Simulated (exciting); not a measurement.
# Core excitons at the Se K edge of MgSe

Wanted: the near-edge spectrum and the bound core excitons at the Se K edge of MgSe.

Main program and level: exciting sodium; X-ray absorption, core-level Bethe-Salpeter equation, exchange and statically screened direct term, Tamm-Dancoff, all-electron LAPW+lo LDA.

## Step 1: The structure

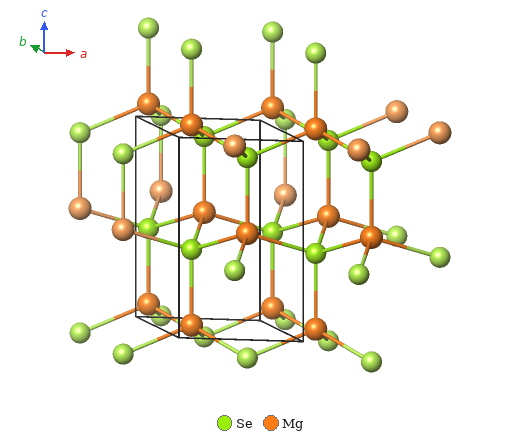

The cell as given, slightly off an axis (selenium green, magnesium orange). 2×2×1 cells are drawn. Some periodic images of atoms are drawn too.

Coordinates:

```cif
data_structure
_symmetry_space_group_name_H-M 'P6_3mc'
_symmetry_Int_Tables_number 186
_cell_length_a 4.2215
_cell_length_b 4.2215
_cell_length_c 6.8167
_cell_angle_alpha 90.000
_cell_angle_beta 90.000
_cell_angle_gamma 120.000
_cell_volume 105.20
loop_
_atom_site_label
_atom_site_type_symbol
_atom_site_symmetry_multiplicity
_atom_site_Wyckoff_symbol
_atom_site_fract_x
_atom_site_fract_y
_atom_site_fract_z
_atom_site_occupancy
Se1 Se 2 b 0.33333 0.66667 0.37669 1
Mg1 Mg 2 b 0.33333 0.66667 0.99831 1
```

Differences between curves are given as r.m.s. difference over r.m.s. height.

## Step 2: Ground state

The species files are the program's own, with muffin-tin radii set in the input.

The input, input.xml:

```
<input>
  <title>MgSe</title>
  <structure speciespath="." autormt="false" epslat="1.0e-5">
    <crystal>
      <basevect>7.9774168758 0.0000000000 0.0000000000</basevect>
      <basevect>-3.9887084380 6.9086456711 0.0000000000</basevect>
      <basevect>0.0000000000 0.0000000000 12.8817297652</basevect>
    </crystal>
    <species speciesfile="Se.xml" rmt="2.300">
      <atom coord="0.3333333333 0.6666666667 0.3766877600"/>
      <atom coord="0.6666666667 0.3333333333 0.8766877600"/>
    </species>
    <species speciesfile="Mg.xml" rmt="2.300">
      <atom coord="0.3333333333 0.6666666667 0.9983122400"/>
      <atom coord="0.6666666667 0.3333333333 0.4983122400"/>
    </species>
  </structure>
  <groundstate do="fromscratch" xctype="LDA_PW" ngridk="4 4 2" rgkmax="7" gmaxvr="14" nempty="8" swidth="0.001" maxscl="100" epsengy="1e-5"/>
</input>
```

The run is started by

```bash
OMP_NUM_THREADS=1 mpirun -n 2 exciting
```

Numbers of over 12 decimals in the logs are rounded to 6 here.

Log:

```text
EXCITING SODIUM started
********************************************************************************
* Ground-state run starting from atomic densities                              *
********************************************************************************
+ Starting initialization                                                      +
[... lattice and species ...]
 Spin treatment                             :    spin-unpolarised
 Number of Bravais lattice symmetries       :      24
[...]
valence-band maximum at    1      0.0000  0.0000  0.0000
     conduction-band minimum at    1      0.0000  0.0000  0.0000
+ Self-consistent loop stopped                                                 +
 STATE.OUT is written
********************************************************************************
* Groundstate module stopped                                                   *
********************************************************************************
 Total time spent (seconds)                 :        31.38
| EXCITING SODIUM stopped                                                      =
[key lines of the parts left out:]
Total energy                               :     -5253.41291110
Fermi energy                               :         0.08681664
```

Wall time 33 s (2 MPI ranks of Intel Xeon at 2.70GHz, shared host).

The mesh shows a gap of 2.39 eV. Core levels (Dirac, from the valence top):

| atom | level | energy (eV) |
| --- | --- | --- |
| Se | 2s1/2 | -1596.3 |
| Se | 2p1/2 | -1432.7 |
| Se | 2p3/2 | -1391.0 |
| Se | 3s1/2 | -204.9 |
| Se | 3p1/2 | -149.0 |
| Se | 3p3/2 | -143.1 |
| Mg | 1s1/2 | -1247.7 |

## Step 3: A richer basis for the empty states

Each species file gets more local orbitals, built from u and its energy derivative at 0.15 Ha and u at 0.9 Ha.

input.xml is that of step 2.

The input, SPECIES.xml, added lines:

```
<lo l="L">  <!-- L = 0, 1, 2 -->
  <wf matchingOrder="0" trialEnergy="0.1500" searchE="false"/>
  <wf matchingOrder="1" trialEnergy="0.1500" searchE="false"/>
  <wf matchingOrder="0" trialEnergy="0.9000" searchE="false"/>
</lo>
```

The run is started by

```bash
OMP_NUM_THREADS=1 mpirun -n 2 exciting
```

Log:

```text
EXCITING SODIUM started
********************************************************************************
* Ground-state run starting from atomic densities                              *
********************************************************************************
+ Starting initialization                                                      +
[... lattice and species ...]
 Spin treatment                             :    spin-unpolarised
 Number of Bravais lattice symmetries       :      24
[...]
valence-band maximum at    1      0.0000  0.0000  0.0000
     conduction-band minimum at    1      0.0000  0.0000  0.0000
+ Self-consistent loop stopped                                                 +
 STATE.OUT is written
********************************************************************************
* Groundstate module stopped                                                   *
********************************************************************************
 Total time spent (seconds)                 :        30.51
| EXCITING SODIUM stopped                                                      =
[key lines of the parts left out:]
Total energy                               :     -5253.41378917
Fermi energy                               :         0.08704783
```

The job ended after 32 s (2 MPI ranks).

Against the first ground state the total energy moves by -6 meV an atom and the gap by 0.00 eV.

## Step 4: Screening, kernels and BSE for Se atom 1

The absorber has 4 Mg at 2.57 Å (tetrahedral, site symmetry 3m).

input.xml, as its differences from that of step 3:

```diff
@@ -17,3 +17,20 @@
   </structure>
-  <groundstate do="fromscratch" xctype="LDA_PW" ngridk="4 4 2" rgkmax="7" gmaxvr="14" nempty="8" swidth="0.001" maxscl="100" epsengy="1e-5"/>
+  <groundstate do="skip" xctype="LDA_PW" ngridk="4 4 2" rgkmax="7" gmaxvr="14" nempty="8" swidth="0.001" maxscl="100" epsengy="1e-5"/>
+  <xs xstype="BSE" ngridk="4 4 2" ngridq="4 4 2" vkloff="0.097 0.273 0.493" rgkmax="7" nempty="40" gqmax="3" lmaxapwwf="5" lmaxemat="2" broad="0.04300" tevout="true">
+    <energywindow intv="457.979 459.596" points="439"/>
+    <screening screentype="full" nempty="67"/>
+    <BSE xas="true" xasspecies="1" xasatom="1" xasedge="K" bsetype="singlet" nstlxas="1 36"/>
+    <qpointset>
+      <qpoint>0 0 0</qpoint>
+    </qpointset>
+    <plan>
+      <doonly task="xsgeneigvec"/>
+      <doonly task="writepmatxs"/>
+      <doonly task="scrgeneigvec"/>
+      <doonly task="scrwritepmat"/>
+      <doonly task="screen"/>
+      <doonly task="scrcoulint"/>
+      <doonly task="exccoulint"/>
+    </plan>
+  </xs>
 </input>
```

The input, input.xml for the last start (plan only):

```
  <plan>
    <doonly task="bse"/>
  </plan>
```

The run is started by

```bash
OMP_NUM_THREADS=1 mpirun -n 2 exciting
OMP_NUM_THREADS=2 exciting
```

Log:

```text
| EXCITING SODIUM started for task xsgeneigvec ( 301)                          =
One-shot GS runs for BSE calculations
One-shot GS runs for k+qmt/2 grids
Info(xsgeneigvec): Generating eigenvectors for Q-point      1
Info(xsgeneigvec): Generation of eigenvectors finished
| EXCITING SODIUM started for task writepmatxs ( 320)                          =
Info(writepmatxs): Momentum matrix elements finished
| EXCITING SODIUM started for task scrgeneigvec ( 401)                         =
One-shot GS runs for BSE calculations
One-shot GS runs for k+qmt/2 grids
[...]
Info(setup_bse_block): Setting up RR part of hamiltonian
Info(setup_bse_block): Singlet spin state
Info(bse): Diagonalizing RR Hamiltonian (TDA)
Info(bse): Invoking Lapack routine ZHEEVR
      2304 eigen solutions found in the interval:
         i1=       1 i2=    2304
Info(bse): Writing excition energies and oscillator strengths to text file.
Info(makespectrum_dist): Making spectrum using formula for coupling with time reversed AR basis.
Info(makespectrum_dist): Using formalism for vanishing momentum transfer.
Info(writederived): Writing quantities derived from the macroscopic dielectric function.
Info(bselauncher): Spectrum finished for iqmt=  1
Info(bselauncher): All done for BSE type singlet
```

Run time: 33 min. Hardware: 2 MPI ranks.

Wall time by task: xsgeneigvec 8.6 s, writepmatxs 11 s, scrgeneigvec 6.1 s, scrwritepmat 6.2 s, screen 3.6 min, scrcoulint 5.9 min, exccoulint 23 min, bse 25 s.

The Se K spectrum of Se atom 1 (energy from the Kohn–Sham onset, core level to the lowest empty state found on the meshes used, 12474.24 eV; the ground-state mesh sets it, and the shifted mesh has its lowest transition 1.04 eV above it; Im ε scaled to the maximum of the singlet run; cut below the end of the band set):

| E (eV) | isotropic | ε ⊥ c | ε ∥ c |
| --- | --- | --- | --- |
| -8.0 | 0.03 | 0.03 | 0.03 |
| -7.0 | 0.03 | 0.03 | 0.03 |
| -6.0 | 0.04 | 0.04 | 0.04 |
| -5.0 | 0.05 | 0.05 | 0.05 |
| -4.0 | 0.07 | 0.07 | 0.07 |
| -3.0 | 0.09 | 0.09 | 0.09 |
| -2.0 | 0.13 | 0.13 | 0.13 |
| -1.0 | 0.22 | 0.22 | 0.23 |
| 0.0 | 0.44 | 0.43 | 0.44 |
| 1.0 | 0.79 | 0.80 | 0.77 |
| 2.0 | 0.99 | 1.00 | 0.97 |
| 3.0 | 0.93 | 0.93 | 0.94 |
| 4.0 | 0.82 | 0.82 | 0.82 |
| 5.0 | 0.70 | 0.70 | 0.70 |
| 6.0 | 0.57 | 0.58 | 0.53 |
| 7.0 | 0.49 | 0.50 | 0.47 |
| 8.0 | 0.43 | 0.42 | 0.46 |
| 9.0 | 0.43 | 0.42 | 0.46 |
| 10.0 | 0.45 | 0.45 | 0.44 |
| 11.0 | 0.46 | 0.48 | 0.42 |
| 12.0 | 0.46 | 0.48 | 0.43 |
| 13.0 | 0.48 | 0.48 | 0.48 |
| 14.0 | 0.47 | 0.45 | 0.50 |
| 15.0 | 0.44 | 0.43 | 0.46 |
| 16.0 | 0.42 | 0.42 | 0.42 |
| 17.0 | 0.38 | 0.38 | 0.37 |
| 18.0 | 0.34 | 0.36 | 0.31 |

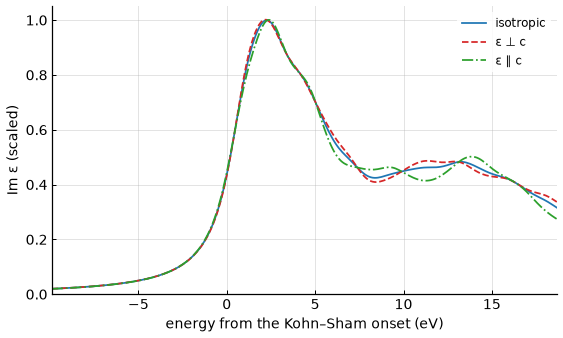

The Se K edge of Se atom 1.

Maxima (height): 2.2 eV (1.00) and 13.3 eV (0.48).

The Hamiltonian has 2304 rows. The lowest groups of eigenvalues and the brightest ones, on the scale above (the program counts from the shifted mesh's onset, 1.04 eV higher). Core spinors bring spin-forbidden partners, so dark means forbidden by spin or by symmetry, and the shifted mesh splits states that symmetry would keep together:

| energy (eV) | states within 10 meV | relative strength |
| --- | --- | --- |
| -0.061 | 2 | 0.032 |
| 0.536 | 2 | 0.69 |
| 0.672 | 2 | 0.40 |
| 0.774 | 2 | 0.062 |
| 0.807 | 2 | 0.34 |
| 0.833 | 2 | 0.077 |
| 0.983 | 2 | 0.72 |
| 1.116 | 2 | 1.00 |
| 2.139 | 2 | 0.66 |
| 2.156 | 2 | 0.89 |
| 2.548 | 2 | 0.92 |
| 4.704 | 2 | 0.56 |

## Step 5: Independent particles

input.xml, as its differences from that of step 4:

```diff
@@ -21,3 +21,3 @@
     <screening screentype="full" nempty="67"/>
-    <BSE xas="true" xasspecies="1" xasatom="1" xasedge="K" bsetype="singlet" nstlxas="1 36"/>
+    <BSE xas="true" xasspecies="1" xasatom="1" xasedge="K" bsetype="IP" nstlxas="1 36"/>
     <qpointset>
@@ -26,9 +26,3 @@
     <plan>
-      <doonly task="xsgeneigvec"/>
-      <doonly task="writepmatxs"/>
-      <doonly task="scrgeneigvec"/>
-      <doonly task="scrwritepmat"/>
-      <doonly task="screen"/>
-      <doonly task="scrcoulint"/>
-      <doonly task="exccoulint"/>
+      <doonly task="bse"/>
     </plan>
```

The run is started by

```bash
OMP_NUM_THREADS=2 exciting
```

Log:

```text
| EXCITING SODIUM started for task bse ( 445)                                  =
Info(bselauncher): Init time:    0.797802
Info(bselauncher): Setting up and diagonalizing BSE Hamiltonian.
Info(bselauncher): Using momentum transfer vectors from list :   1 to  1
Info(bselauncher): Distributing qmt-points over   1 processes.
Info(bselauncher): BSE type: IP
Info(bselauncher): Momentum transfer list index: iqmt=  1
Info(bselauncher): Momentum transfer: vqmtl=   0.000   0.000   0.000
Info(bse): Inspecting occupations...
Info(setranges_modxs): Number of non-reduced k-points:       32
[...]
highest unoccupied state:  62
  Opening gap with a scissor of:      0.000/H      0.000/eV
Info(select_transitions): Number of participating transitions:    2304
Info(bse): Selecting transitions...
Info(bse):bsegap (eV): 12475.277094
Info(bse): IP requested, nothing much to do
Info(bse): Writing excition energies and oscillator strengths to text file.
Info(makespectrum_dist): Making spectrum using formula for coupling with time reversed AR basis.
Info(makespectrum_dist): Using formalism for vanishing momentum transfer.
Info(writederived): Writing quantities derived from the macroscopic dielectric function.
Info(bselauncher): Spectrum finished for iqmt=  1
Info(bselauncher): All done for BSE type IP
```

It took 3 s on 2 threads.

Maxima (height): 5.7 eV (0.71) and 16.8 eV (0.58). The spectrum differs from the singlet run by 45 % r.m.s. Moving the earlier curve by +2.7 eV leaves 23 %. The highest maximum lies at 5.7 eV (0.71), against 2.2 eV (1.00).

## Step 6: Exchange alone

input.xml, as its differences from that of step 5:

```diff
@@ -21,3 +21,3 @@
     <screening screentype="full" nempty="67"/>
-    <BSE xas="true" xasspecies="1" xasatom="1" xasedge="K" bsetype="IP" nstlxas="1 36"/>
+    <BSE xas="true" xasspecies="1" xasatom="1" xasedge="K" bsetype="RPA" nstlxas="1 36"/>
     <qpointset>
```

The run is started by

```bash
OMP_NUM_THREADS=2 exciting
```

Log:

```text
| EXCITING SODIUM started for task bse ( 445)                                  =
Info(bselauncher): Init time:    0.920511
Info(bselauncher): Setting up and diagonalizing BSE Hamiltonian.
Info(bselauncher): Using momentum transfer vectors from list :   1 to  1
Info(bselauncher): Distributing qmt-points over   1 processes.
Info(bselauncher): BSE type: RPA
Info(bselauncher): Momentum transfer list index: iqmt=  1
Info(bselauncher): Momentum transfer: vqmtl=   0.000   0.000   0.000
Info(bse): Inspecting occupations...
Info(setranges_modxs): Number of non-reduced k-points:       32
[...]
Info(setup_bse_block): Setting up RR part of hamiltonian
Info(setup_bse_block): Using RPA approximation
Info(bse): Diagonalizing RR Hamiltonian (TDA)
Info(bse): Invoking Lapack routine ZHEEVR
      2304 eigen solutions found in the interval:
         i1=       1 i2=    2304
Info(bse): Writing excition energies and oscillator strengths to text file.
Info(makespectrum_dist): Making spectrum using formula for coupling with time reversed AR basis.
Info(makespectrum_dist): Using formalism for vanishing momentum transfer.
Info(writederived): Writing quantities derived from the macroscopic dielectric function.
Info(bselauncher): Spectrum finished for iqmt=  1
Info(bselauncher): All done for BSE type RPA
```

Elapsed: 28 s, on 2 threads.

Maxima (height): 5.7 eV (0.71) and 16.8 eV (0.58). The spectrum is that of the independent-particle run within 1 %.

## Step 7: Direct term alone

input.xml, as its differences from that of step 6:

```diff
@@ -21,3 +21,3 @@
     <screening screentype="full" nempty="67"/>
-    <BSE xas="true" xasspecies="1" xasatom="1" xasedge="K" bsetype="RPA" nstlxas="1 36"/>
+    <BSE xas="true" xasspecies="1" xasatom="1" xasedge="K" bsetype="triplet" nstlxas="1 36"/>
     <qpointset>
```

The run is started by

```bash
OMP_NUM_THREADS=2 exciting
```

Log:

```text
| EXCITING SODIUM started for task bse ( 445)                                  =
Info(bselauncher): Init time:    0.881034
Info(bselauncher): Setting up and diagonalizing BSE Hamiltonian.
Info(bselauncher): Using momentum transfer vectors from list :   1 to  1
Info(bselauncher): Distributing qmt-points over   1 processes.
Info(bselauncher): BSE type: triplet
Info(bselauncher): Momentum transfer list index: iqmt=  1
Info(bselauncher): Momentum transfer: vqmtl=   0.000   0.000   0.000
Info(bse): Inspecting occupations...
[...]
Info(setup_bse_block): Setting up RR part of hamiltonian
Info(setup_bse_block): Triplet spin state
Info(bse): Diagonalizing RR Hamiltonian (TDA)
Info(bse): Invoking Lapack routine ZHEEVR
      2304 eigen solutions found in the interval:
         i1=       1 i2=    2304
Info(bse): Writing excition energies and oscillator strengths to text file.
Info(makespectrum_dist): Making spectrum using formula for coupling with time reversed AR basis.
Info(makespectrum_dist): Using formalism for vanishing momentum transfer.
Info(writederived): Writing quantities derived from the macroscopic dielectric function.
Info(bselauncher): Spectrum finished for iqmt=  1
Info(bselauncher): All done for BSE type triplet
```

Elapsed: 27 s, on 2 threads.

Maxima (height): 2.2 eV (1.00) and 13.3 eV (0.48). The spectrum is that of the singlet run within 1 %.

## Step 8: Another input

In this try the input is made faulty on purpose, to show what that does.

input.xml, as its differences from that of step 7:

```diff
@@ -20,4 +20,4 @@
     <energywindow intv="457.979 459.596" points="439"/>
-    <screening screentype="full" nempty="67"/>
-    <BSE xas="true" xasspecies="1" xasatom="1" xasedge="K" bsetype="triplet" nstlxas="1 36"/>
+    <screening screentype="full" nempty="8"/>
+    <BSE xas="true" xasspecies="1" xasatom="1" xasedge="K" bsetype="singlet" nstlxas="1 36"/>
     <qpointset>
@@ -26,3 +26,6 @@
     <plan>
-      <doonly task="bse"/>
+      <doonly task="scrgeneigvec"/>
+      <doonly task="scrwritepmat"/>
+      <doonly task="screen"/>
+      <doonly task="scrcoulint"/>
     </plan>
```

The input, input.xml for the last start (plan only):

```
  <plan>
    <doonly task="bse"/>
  </plan>
```

The run is started by

```bash
OMP_NUM_THREADS=1 mpirun -n 2 exciting
OMP_NUM_THREADS=2 exciting
```

Log:

```text
| EXCITING SODIUM started for task scrgeneigvec ( 401)                         =
One-shot GS runs for BSE calculations
One-shot GS runs for k+qmt/2 grids
Info(xsgeneigvec): Generating eigenvectors for Q-point      1
Using screening GS parameters.
Info(xsgeneigvec): Generation of eigenvectors finished
| EXCITING SODIUM started for task scrwritepmat ( 420)                         =
Info(writepmatxs): Momentum matrix elements finished
Info(scrwritepmat): Momentum matrix elements for screening finished
| EXCITING SODIUM started for task screen ( 430)                               =
[...]
Info(setup_bse_block): Setting up RR part of hamiltonian
Info(setup_bse_block): Singlet spin state
Info(bse): Diagonalizing RR Hamiltonian (TDA)
Info(bse): Invoking Lapack routine ZHEEVR
      2304 eigen solutions found in the interval:
         i1=       1 i2=    2304
Info(bse): Writing excition energies and oscillator strengths to text file.
Info(makespectrum_dist): Making spectrum using formula for coupling with time reversed AR basis.
Info(makespectrum_dist): Using formalism for vanishing momentum transfer.
Info(writederived): Writing quantities derived from the macroscopic dielectric function.
Info(bselauncher): Spectrum finished for iqmt=  1
Info(bselauncher): All done for BSE type singlet
```

Elapsed: 8.1 min, on 2 MPI ranks.

The input has a fault: far too few empty states in the screening. The spectrum differs from the singlet run by 11 % r.m.s. The highest maximum lies at 1.8 eV (1.09), against 2.2 eV (1.00). The first bright state moves from 0.54 to 0.50 eV. Too few states underscreen, so the attraction is too strong.

| E (eV) | first run | this run |
| --- | --- | --- |
| -8.0 | 0.03 | 0.03 |
| -7.0 | 0.03 | 0.04 |
| -6.0 | 0.04 | 0.04 |
| -5.0 | 0.05 | 0.06 |
| -4.0 | 0.07 | 0.07 |
| -3.0 | 0.09 | 0.10 |
| -2.0 | 0.13 | 0.16 |
| -1.0 | 0.22 | 0.28 |
| 0.0 | 0.44 | 0.57 |
| 1.0 | 0.79 | 0.98 |
| 2.0 | 0.99 | 1.08 |
| 3.0 | 0.93 | 0.93 |
| 4.0 | 0.82 | 0.79 |
| 5.0 | 0.70 | 0.66 |
| 6.0 | 0.57 | 0.53 |
| 7.0 | 0.49 | 0.46 |
| 8.0 | 0.43 | 0.41 |
| 9.0 | 0.43 | 0.42 |
| 10.0 | 0.45 | 0.43 |
| 11.0 | 0.46 | 0.44 |
| 12.0 | 0.46 | 0.44 |
| 13.0 | 0.48 | 0.46 |
| 14.0 | 0.47 | 0.44 |
| 15.0 | 0.44 | 0.41 |
| 16.0 | 0.42 | 0.39 |
| 17.0 | 0.38 | 0.35 |
| 18.0 | 0.34 | 0.31 |

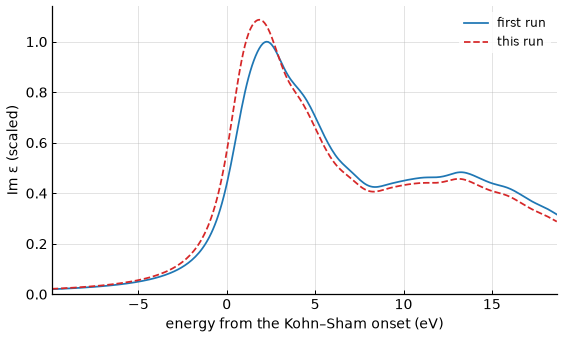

This run beside the first singlet run.

[end of part 1 of 2]

[Banner, clock and machine lines of the logs are left out without a mark of their own.]

[Logs are printed without paths, hosts, clocks, repeated set-up lines and the standing remarks that a program may print on its own settings, such as how far it seeks lower states.]

[Hosts, paths, dates, database ids (printed as entryN), source tags and the programs' standing remarks are cut or masked in the printed files.]
